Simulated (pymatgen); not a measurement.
# Which form of PNBr₂?

PNBr₂ is shown here in two structures: tetragonal P4₂/n with a = 11.187 Å and c = 6.189 Å, and triclinic P1̄ with a = 9.352 Å, b = 10.329 Å, c = 11.888 Å, α = 101.2°, β = 112.7° and γ = 93.8°. Both are simulations from the crystal structure: Co Kα radiation (1.7903 Å), from 0° to 25°, kinematic theory, B factors of 0.2 to 0.4 Å². Lines under 1 % of the strongest are left out.

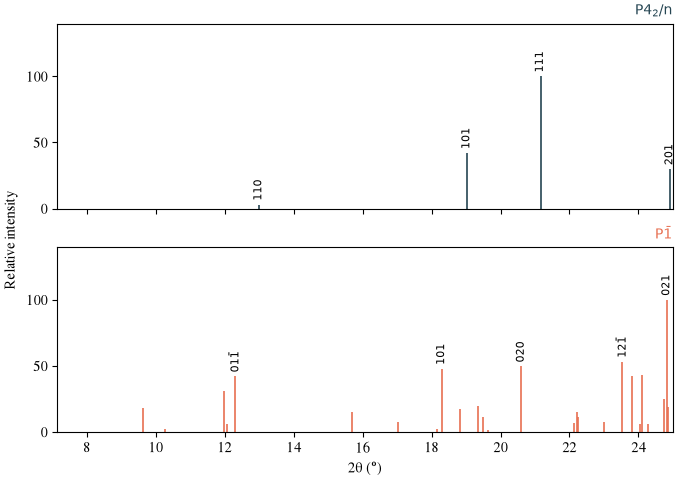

A line at 23.53° (53 %) points to P1̄: P4₂/n has none within 0.6° of it. The P4₂/n form takes 24.2 Å³ an atom, the P1̄ form 25.7 Å³. The simulation doesn't tell which of the two is stable.

Measured cost of the runs behind these results (pymatgen, X-ray powder pattern, PBr2N): 2 runs, 2.9 to 3 s each, on 1 thread of Arm Neoverse N1, shared host.
